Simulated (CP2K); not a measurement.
# A workflow on C12H10O (diphenyl oxide), part 2 of 2

CP2K 2026.2. The steps go on from the part before.

## (3) Molecular dynamics at MNDO (NVT dynamics, thermostat NOSE) (run 2)

The input, molecule.xyz:

```xyz
23

C      9.071485     9.648067     8.464528
C     10.096780     8.999095     9.176829
C     10.942554     9.725417    10.029825
C     10.765423    11.131491    10.162527
O     11.702531    11.783566    10.918834
C     11.424240    12.835062    11.750851
C     10.297043    12.886626    12.611094
C     10.161217    13.962040    13.507174
C     11.138601    14.969254    13.572074
C     12.259497    14.914078    12.723384
C     12.409981    13.860243    11.808330
C      9.736005    11.787549     9.439254
C      8.891374    11.034419     8.604225
H      8.424150     9.075564     7.799882
H     10.240067     7.923014     9.065555
H     11.733580     9.208203    10.574306
H      9.535147    12.106799    12.601867
H      9.290755    14.006639    14.164065
H     11.034613    15.788717    14.283582
H     13.021278    15.693668    12.776240
H     13.285111    13.830809    11.157953
H      9.587812    12.865564     9.507140
H      8.094440    11.536924     8.053229
```

The input, calc.inp:

```
&GLOBAL
   PROJECT calc
   RUN_TYPE MD
   PRINT_LEVEL LOW
   SEED 5281
&END GLOBAL

&FORCE_EVAL
   METHOD QUICKSTEP
   &DFT
      &QS
         METHOD MNDO
         EPS_DEFAULT 1.0E-10
         &SE
            &COULOMB
               CUTOFF [angstrom] 50
               RC_RANGE [angstrom] 0
            &END COULOMB
            &EXCHANGE
               CUTOFF [angstrom] 50
               RC_RANGE [angstrom] 0
            &END EXCHANGE
         &END SE
      &END QS
      &POISSON
         PERIODIC NONE
         POISSON_SOLVER ANALYTIC
      &END POISSON
      &SCF
         SCF_GUESS ATOMIC
         EPS_SCF 1.0E-07
         MAX_SCF 100
         ADDED_MOS 2
         &DIAGONALIZATION
            ALGORITHM STANDARD
         &END DIAGONALIZATION
         &MIXING
            METHOD DIRECT_P_MIXING
            ALPHA 0.4
         &END MIXING
      &END SCF
      &PRINT
         &MOMENTS
            PERIODIC F
            REFERENCE COM
            MAX_MOMENT 1
         &END MOMENTS
         &MULLIKEN OFF
         &END MULLIKEN
         &HIRSHFELD OFF
         &END HIRSHFELD
      &END PRINT
   &END DFT
   &SUBSYS
      &CELL
         ABC 21.2 23.9 22.5
         PERIODIC NONE
      &END CELL
      &TOPOLOGY
         COORD_FILE_NAME molecule.xyz
         COORD_FILE_FORMAT XYZ
         &CENTER_COORDINATES
         &END CENTER_COORDINATES
      &END TOPOLOGY
   &END SUBSYS
&END FORCE_EVAL

&MOTION
   &MD
      ENSEMBLE NVT
      STEPS 80
      TIMESTEP 0.5
      TEMPERATURE 300
      &THERMOSTAT
         TYPE NOSE
         REGION GLOBAL
         &NOSE
            LENGTH 3
            TIMECON [fs] 50
         &END NOSE
      &END THERMOSTAT
   &END MD
   &PRINT
      &TRAJECTORY
         &EACH
            MD 1
         &END EACH
      &END TRAJECTORY
      &FORCES ON
         &EACH
            MD 1
         &END EACH
      &END FORCES
      &RESTART OFF
      &END RESTART
      &RESTART_HISTORY OFF
      &END RESTART_HISTORY
   &END PRINT
&END MOTION
```

Command:

```bash
$ OMP_NUM_THREADS=1 cp2k.psmp -i calc.inp > calc.out 2>&1
```

The program printed:

```text
CP2K| version string:                                       CP2K version 2026.2
 CP2K| Input file name                                                  calc.inp

 GLOBAL| Basis set file name                                           BASIS_SET
 GLOBAL| Potential file name                                           POTENTIAL
 GLOBAL| Coordinate file name                                       molecule.xyz
 GLOBAL| Method name                                                        CP2K
 GLOBAL| Project name                                                       calc
 GLOBAL| Run type                                                             MD
 GLOBAL| FFT library                                                       FFTW3
 GLOBAL| Diagonalization library                                       ScaLAPACK
 GLOBAL| Global print level                                                  LOW
 GLOBAL| Total number of message passing processes                             1
 GLOBAL| Number of threads for this process                                    1
 GLOBAL| CPU model name                                                  UNKNOWN

 GENERATE|  Preliminary Number of Bonds generated:                             0
 GENERATE|  Achieved consistency in connectivity generation.

                                   2008 - 2015

 SEMIEMPIRICAL|                             Coulomb Integral cutoff/taper values
 SEMIEMPIRICAL| Cutoff [a.u.]                                             94.486
 SEMIEMPIRICAL| Taper  [a.u.]                                             94.486
 SEMIEMPIRICAL| Range  [a.u.]                                              0.000

 SEMIEMPIRICAL|                            Exchange Integral cutoff/taper values
 SEMIEMPIRICAL| Cutoff [a.u.]                                             94.486
 SEMIEMPIRICAL| Taper  [a.u.]                                             94.486
 SEMIEMPIRICAL| Range  [a.u.]                                              0.000

 TOTAL NUMBERS AND MAXIMUM NUMBERS

  Total number of            - Atomic kinds:                                   3
                             - Atoms:                                         23
                             - Shell sets:                                    36
                             - Shells:                                        36
                             - Primitive Cartesian functions:                216
                             - Cartesian basis functions:                     62
                             - Spherical basis functions:                     62

  Maximum angular momentum of the orbital basis functions:                     1

 SCF PARAMETERS         Density guess:                                    ATOMIC
                        --------------------------------------------------------
                        max_scf:                                             100
                        max_scf_history:                                       0
                        max_diis:                                              4
                        --------------------------------------------------------
                        eps_scf:                                        1.00E-07
                        eps_scf_history:                                0.00E+00
                        eps_diis:                                       1.00E-01
                        eps_eigval:                                     1.00E-05
                        --------------------------------------------------------
                        level_shift [a.u.]:                             0.000000
                        added MOs                                         2    0
                        --------------------------------------------------------
                        Mixing method:                           DIRECT_P_MIXING
                        --------------------------------------------------------
                        No outer SCF

 MD_PAR| Molecular dynamics protocol (MD input parameters)
 MD_PAR| Ensemble type                                                       NVT
 MD_PAR| Number of time steps                                                 80
 MD_PAR| Time step [fs]                                                 0.500000
 MD_PAR| Temperature [K]                                              300.000000
 MD_PAR| Temperature tolerance [K]                                      0.000000
 MD_PAR| Print MD information every                                    1 step(s)
 MD_PAR| File type   Print frequency [steps]                          File names
 MD_PAR| Coordinates          1                                   calc-pos-1.xyz
 MD_PAR| Velocities           1                                   calc-vel-1.xyz
 MD_PAR| Energies             1                                      calc-1.ener
 MD_PAR| Dump                20                                   calc-1.restart

 ROT| Rotational analysis information
 ROT| Principal axes and moments of inertia [a.u.]
 ROT|                           1                   2                   3
 ROT| Eigenvalues      1.35784729110E+06   8.06838759223E+06   8.47632890674E+06
 ROT|      x             -0.275154217952      0.948493620992     -0.157003207868
 ROT|      y             -0.715847650624     -0.311137474059     -0.625104481932
 ROT|      z             -0.641757195081     -0.059609757372      0.764587718570
 ROT| Number of rotovibrational vectors                                        6

[... 64 lines left out ...]
  *** SCF run converged in    23 steps ***
[... 63 lines left out ...]
  *** SCF run converged in    17 steps ***
[... 65 lines left out ...]
  *** SCF run converged in    15 steps ***
[... 65 lines left out ...]
  *** SCF run converged in    15 steps ***
[... 62 lines left out ...]
  *** SCF run converged in    12 steps ***
[... 62 lines left out ...]
  *** SCF run converged in    12 steps ***
[... 62 lines left out ...]
  *** SCF run converged in    12 steps ***
[... 62 lines left out ...]
  *** SCF run converged in    12 steps ***
[... 62 lines left out ...]
  *** SCF run converged in    12 steps ***
[... 65 lines left out ...]
  *** SCF run converged in    15 steps ***
[... 66 lines left out ...]
  *** SCF run converged in    16 steps ***
[... 66 lines left out ...]
  *** SCF run converged in    16 steps ***
[... 65 lines left out ...]
  *** SCF run converged in    15 steps ***
[... 65 lines left out ...]
  *** SCF run converged in    15 steps ***
[... 65 lines left out ...]
  *** SCF run converged in    15 steps ***
[... 64 lines left out ...]
  *** SCF run converged in    14 steps ***
[... 65 lines left out ...]
  *** SCF run converged in    15 steps ***
[... 65 lines left out ...]
  *** SCF run converged in    15 steps ***
[... 65 lines left out ...]
  *** SCF run converged in    15 steps ***
[... 65 lines left out ...]
  *** SCF run converged in    15 steps ***
[... 37 lines left out ...]
 SE_DIPOLE| Derivative [a.u.]      -0.00002737       0.00004882      -0.00017550
[... 62 lines left out ...]
 SE_DIPOLE| Derivative [a.u.]      -0.00002526       0.00004338      -0.00016861
[... 65 lines left out ...]
 SE_DIPOLE| Derivative [a.u.]      -0.00001337       0.00003962      -0.00015286
[... 65 lines left out ...]
 SE_DIPOLE| Derivative [a.u.]       0.00000664       0.00003782      -0.00012989
[... 65 lines left out ...]
 SE_DIPOLE| Derivative [a.u.]       0.00003200       0.00003771      -0.00010235
[... 65 lines left out ...]
 SE_DIPOLE| Derivative [a.u.]       0.00005912       0.00003843      -0.00007359
[... 65 lines left out ...]
 SE_DIPOLE| Derivative [a.u.]       0.00008400       0.00003866      -0.00004732
[... 65 lines left out ...]
 SE_DIPOLE| Derivative [a.u.]       0.00010278       0.00003684      -0.00002702
[... 65 lines left out ...]
 SE_DIPOLE| Derivative [a.u.]       0.00011252       0.00003170      -0.00001529
[... 65 lines left out ...]
 SE_DIPOLE| Derivative [a.u.]       0.00011167       0.00002266      -0.00001335
[... 64 lines left out ...]
 SE_DIPOLE| Derivative [a.u.]       0.00010021       0.00000989      -0.00002096
[... 64 lines left out ...]
 SE_DIPOLE| Derivative [a.u.]       0.00007936      -0.00000581      -0.00003663
[... 63 lines left out ...]
 SE_DIPOLE| Derivative [a.u.]       0.00005113      -0.00002344      -0.00005811
[... 64 lines left out ...]
 SE_DIPOLE| Derivative [a.u.]       0.00001786      -0.00004197      -0.00008276
[... 65 lines left out ...]
 SE_DIPOLE| Derivative [a.u.]      -0.00001799      -0.00006048      -0.00010781
[... 65 lines left out ...]
 SE_DIPOLE| Derivative [a.u.]      -0.00005399      -0.00007814      -0.00013051
[... 66 lines left out ...]
 SE_DIPOLE| Derivative [a.u.]      -0.00008768      -0.00009400      -0.00014812
[... 66 lines left out ...]
 SE_DIPOLE| Derivative [a.u.]      -0.00011662      -0.00010698      -0.00015802
[... 66 lines left out ...]
 SE_DIPOLE| Derivative [a.u.]      -0.00013851      -0.00011579      -0.00015787
[... 67 lines left out ...]
 SE_DIPOLE| Derivative [a.u.]      -0.00015143      -0.00011915      -0.00014584
[... 1 line left out ...]
 ENERGY| Total FORCE_EVAL ( QS ) energy [hartree]            -73.356501004164670

 MD| ***************************************************************************
 MD| Step number                                                              79
 MD| Time [fs]                                                         39.500000
 MD| Conserved quantity [hartree]                            -0.733352119597E+02
 MD| ---------------------------------------------------------------------------
 MD|                                          Instantaneous             Averages
 MD| CPU time per MD step [s]                      0.086344             0.078374
 MD| Energy drift per atom [K]           0.352389639129E+00   0.143380035163E+01
 MD| Potential energy [hartree]         -0.733565010042E+02  -0.733531576677E+02
 MD| Kinetic energy [hartree]            0.221159277871E-01   0.173151032948E-01
 MD| Temperature [K]                             221.703153           173.576846
 MD| ***************************************************************************
 MD| Estimated peak process memory after this step [MiB]                     143

 --------------------------
 MD STEP:           80 / 80
 --------------------------

 Extrapolation method: ASPC

 Number of electrons:                                                         64
 Number of occupied orbitals:                                                 32
 Number of molecular orbitals:                                                34

 Number of orbital functions:                                                 62
 Number of independent orbital functions:                                     62

 SCF WAVEFUNCTION OPTIMIZATION

  Step     Update method      Time    Convergence         Total energy    Change
  ------------------------------------------------------------------------------
     1 P_Mix/Diag. 0.40E+00    0.0     0.00446352       -73.3542128779 -7.34E+01
     2 P_Mix/Diag. 0.40E+00    0.0     0.00316111       -73.3543033361 -9.05E-05
     3 DIIS/Diag.  0.15E-03    0.0     0.00316047       -73.3543668106 -6.35E-05
     4 DIIS/Diag.  0.10E-03    0.0     0.00032249       -73.3544910113 -1.24E-04
     5 DIIS/Diag.  0.13E-03    0.0     0.00023626       -73.3544895770  1.43E-06
     6 DIIS/Diag.  0.11E-03    0.0     0.00108980       -73.3544905719 -9.95E-07
     7 DIIS/Diag.  0.18E-04    0.0     0.00017231       -73.3544928072 -2.24E-06
     8 DIIS/Diag.  0.32E-05    0.0     0.00003472       -73.3544928550 -4.78E-08
     9 DIIS/Diag.  0.17E-05    0.0     0.00000670       -73.3544928568 -1.84E-09
    10 DIIS/Diag.  0.29E-06    0.0     0.00000134       -73.3544928570 -1.41E-10
    11 DIIS/Diag.  0.16E-06    0.0     0.00000044       -73.3544928570 -6.99E-12
    12 DIIS/Diag.  0.13E-06    0.0     0.00000023       -73.3544928570 -1.73E-12
    13 DIIS/Diag.  0.11E-06    0.0     0.00000095       -73.3544928570  2.56E-13
    14 DIIS/Diag.  0.50E-07    0.0     0.00000049       -73.3544928570 -1.88E-12
    15 DIIS/Diag.  0.69E-07    0.0     0.00000019       -73.3544928570  5.40E-13
    16 DIIS/Diag.  0.56E-07    0.0     0.00000015       -73.3544928570 -5.40E-13
    17 DIIS/Diag.  0.45E-07    0.0     0.00000013       -73.3544928570  1.99E-13
    18 DIIS/Diag.  0.34E-07    0.0     0.00000001       -73.3544928570  8.53E-14

  *** SCF run converged in    18 steps ***

  Core-core repulsion energy [eV]:                           8454.20622506759537
  Core Hamiltonian energy [eV]:                             -3097.61718652036689
  Two-electron integral energy [eV]:                       -14705.33260256362155
  Electronic energy [eV]:                                  -10450.28348780217857

  Total energy [eV]:                                        -1996.07726273458320

  Atomic reference energy [eV]:                              1997.04071851654862
  Heat of formation [kcal/mol]:                                22.21781990424842

 SE_DIPOLE| Dipole type                                             non-periodic
 SE_DIPOLE| Moment [a.u.]           0.44798250      -0.04703142      -0.09931495
 SE_DIPOLE| Moment [Debye]          1.13865782      -0.11954192      -0.25243340
 SE_DIPOLE| Derivative [a.u.]      -0.00015413      -0.00011604      -0.00012100

 ENERGY| Total FORCE_EVAL ( QS ) energy [hartree]            -73.354492856990362

 MD| ***************************************************************************
 MD| Step number                                                              80
 MD| Time [fs]                                                         40.000000
 MD| Conserved quantity [hartree]                            -0.733351718051E+02
 MD| ---------------------------------------------------------------------------
 MD|                                          Instantaneous             Averages
 MD| CPU time per MD step [s]                      0.090114             0.078521
 MD| Energy drift per atom [K]           0.903685978897E+00   0.142717392198E+01
 MD| Potential energy [hartree]         -0.733544928570E+02  -0.733531743575E+02
 MD| Kinetic energy [hartree]            0.202419632368E-01   0.173516890440E-01
 MD| Temperature [K]                             202.917423           173.943603
 MD| ***************************************************************************
 MD| Estimated peak process memory after this step [MiB]                     143

 MEMORY| Estimated peak process memory [MiB]                                 143

 -------------------------------------------------------------------------------
 -                                                                             -
 -                                T I M I N G                                  -
 -                                                                             -
 -------------------------------------------------------------------------------
 SUBROUTINE                       CALLS  ASD         SELF TIME        TOTAL TIME
                                MAXIMUM       AVERAGE  MAXIMUM  AVERAGE  MAXIMUM
 CP2K                                 1  1.0    0.003    0.003    6.300    6.300
 qs_mol_dyn_low                       1  2.0    0.008    0.008    6.288    6.288
 qs_forces                           81  4.0    0.007    0.007    6.002    6.002
 velocity_verlet                     80  3.0    0.013    0.013    5.916    5.916
 qs_energies                         81  5.0    0.004    0.004    5.229    5.229
 scf_env_do_scf                      81  6.0    0.003    0.003    4.807    4.807
 scf_env_do_scf_inner_loop         1198  7.0    0.073    0.073    4.804    4.804
 qs_scf_new_mos                    1198  8.0    0.013    0.013    3.090    3.090
 rebuild_ks_matrix                 1279  8.8    0.003    0.003    1.765    1.765
 build_se_fock_matrix              1279  9.8    0.019    0.019    1.762    1.762
 calculate_dm_sparse               1278  9.0    0.009    0.009    1.509    1.509
 cp_dbcsr_plus_fm_fm_t             1278 10.0    0.016    0.016    1.493    1.493
 qs_ks_update_qs_env               1198  8.0    0.007    0.007    1.447    1.447
 dbcsr_multiply_generic            1278 11.0    0.057    0.057    1.099    1.099
 build_fock_matrix_coulomb         1279 10.8    0.699    0.699    1.067    1.067
 -------------------------------------------------------------------------------

 -------------------------------------------------------------------------------
```

Wall time 6.9 s (1 thread of Arm Neoverse N1, shared host); peak memory 0.14 GiB.

The path in brief:

| step | potential energy change (eV) | largest force (eV/Å) | temperature (K) |
| --- | --- | --- | --- |
| 0 | 0.0000 | 0.0258 | 300 |
| 4 | 0.2418 | 3.2358 | 210 |
| 8 | 0.2920 | 2.3666 | 189 |
| 12 | 0.4791 | 2.5552 | 119 |
| 16 | 0.5186 | 2.7533 | 104 |
| 20 | 0.3041 | 1.2579 | 182 |
| 24 | 0.3861 | 3.3136 | 152 |
| 28 | 0.2311 | 2.0712 | 208 |
| 32 | 0.3675 | 2.8099 | 159 |
| 36 | 0.4122 | 2.8229 | 142 |
| 40 | 0.3349 | 1.5644 | 170 |
| 44 | 0.4672 | 3.2929 | 124 |
| 48 | 0.2669 | 2.1797 | 197 |
| 52 | 0.3477 | 2.4537 | 170 |
| 56 | 0.2861 | 2.1425 | 194 |
| 60 | 0.2518 | 1.6260 | 208 |
| 64 | 0.4349 | 3.6231 | 144 |
| 68 | 0.2942 | 2.4121 | 197 |
| 72 | 0.4091 | 2.7907 | 158 |
| 76 | 0.2933 | 2.0668 | 203 |
| 80 | 0.3033 | 2.2212 | 203 |

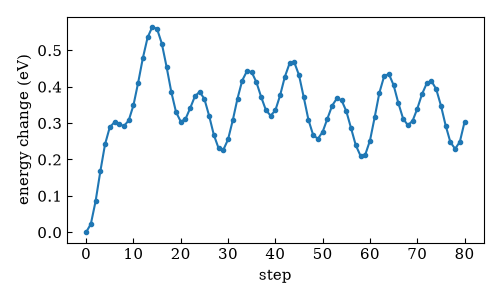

Energy along the run.

## (4) Outcome

This closing draws on all 2 parts.

| quantity | value |
| --- | --- |
| run 1, MNDO: total energy at the end | -73.36564 Eh |
| run 1, MNDO: dipole moment | 1.07 D |
| run 1, MNDO: heat of formation | 15.2 kcal/mol |
| run 2, MNDO: potential energy of the last frame | -73.35449 Eh |

What this shows: The optimisation (run 1, MNDO) took 51 steps. At MNDO: The measured heat of formation at 298 K is 12.4 kcal/mol (CRC Handbook of Chemistry and Physics); the method is off by +2.8 kcal/mol. The run spans only 40 fs, so it is not equilibrated: the temperature averages 179 K over its second half, against 300 K at the start, as kinetic energy flows into the vibrations of a start near a minimum.
